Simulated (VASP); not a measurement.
# Where the states of PbS lie

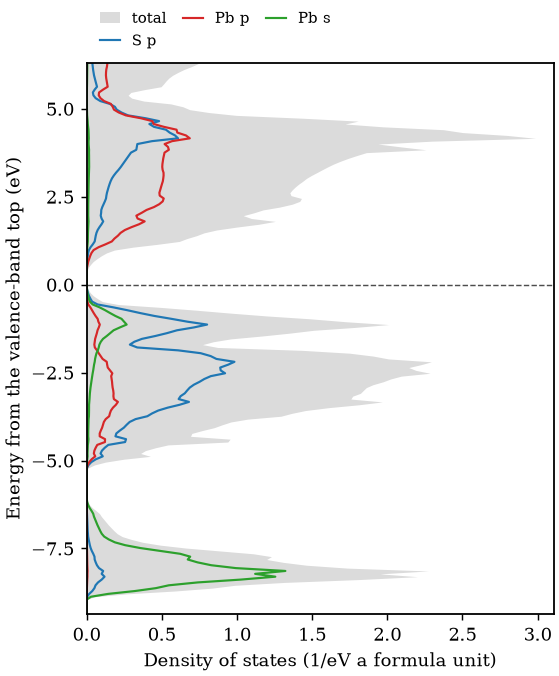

Galena (PbS) (space group Fm3̄m, No. 225), with a = 5.921 Å. An AM05 calculation by VASP (8 × 8 × 8 k-points). The cell was relaxed with AM05. Zero is the top of the valence band.

Between 0 and 0.31 eV the mesh has no states: that is the gap. The filled states reach without a break from zero down to about −5.2 eV and hold 6 electrons a formula unit; taken together they are mainly S p (about 35 %). The next group, from −8.9 to −6.3 eV, holds 2 electrons: mostly Pb s (about 55 %). The run's other 12 electrons a formula unit lie deeper. Gaps from AM05 tend to be too small. Shares are parts of the total, and like the curves by orbital they count only what lies inside spheres round the atoms. The run leaves out spin–orbit coupling, which for Pb splits and shifts bands noticeably.

Cost of the run (VASP, SCF and DOS, AM05, PbS, 2 atoms, k-mesh 8×8×8, cutoff 400 eV): 13 s of wall time on 2 MPI ranks of AMD EPYC 7R43 (Zen 3), shared host.
